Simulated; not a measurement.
# Vibrational spectrum of crystalline In₂Au

In₂Au (space group Fm3̄m, No. 225); a = 6.538 Å. The plot shows phonons computed with PBEsol by density-functional perturbation theory on 4 × 4 × 4 wavevectors (a plane-wave cutoff of 420 eV and 8 × 8 × 8 k-points), at the computed lattice constants. Dots mark the points of the path between which the lines are smooth curves.

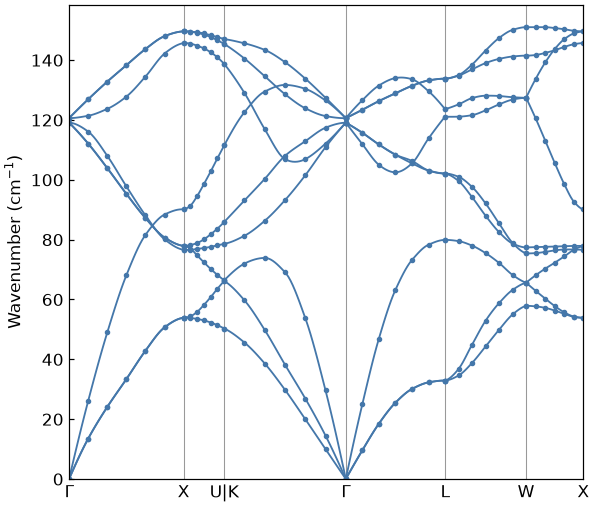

With three atoms in the primitive cell there are nine branches, three of them acoustic. The top of the dispersion is 151 cm⁻¹, reached at W. Along Γ–X, for example, the two lowest branches coincide: they are the transverse acoustic pair, which reaches 53.9 cm⁻¹ at X.

| point | frequencies (cm⁻¹) |
| --- | --- |
| Γ | 0.0 (3×), 119 (3×), 121 (3×) |
| X | 53.9 (2×), 76.6, 77.9 (2×), 90.1, 146, 150 (2×) |
| U, K | 50.3, 66.2 (2×), 78.6, 85.9, 112, 139, 145, 147 |
| L | 32.9 (2×), 79.9, 102 (2×), 121, 124, 134 (2×) |
| W | 57.9, 65.6 (2×), 75.4, 77.4, 127 (2×), 142, 151 |

Run time: 43 s on 1 × NVIDIA GB200 (shared by up to 2 runs) with 16 threads of Arm Neoverse V2, shared host (DFPT phonons and electron-phonon coupling, PBEsol, In2Au, 3 atoms, k-mesh 8×8×8, cutoff 420 eV, q-mesh 4×4×4, dense mesh 16×16×16).
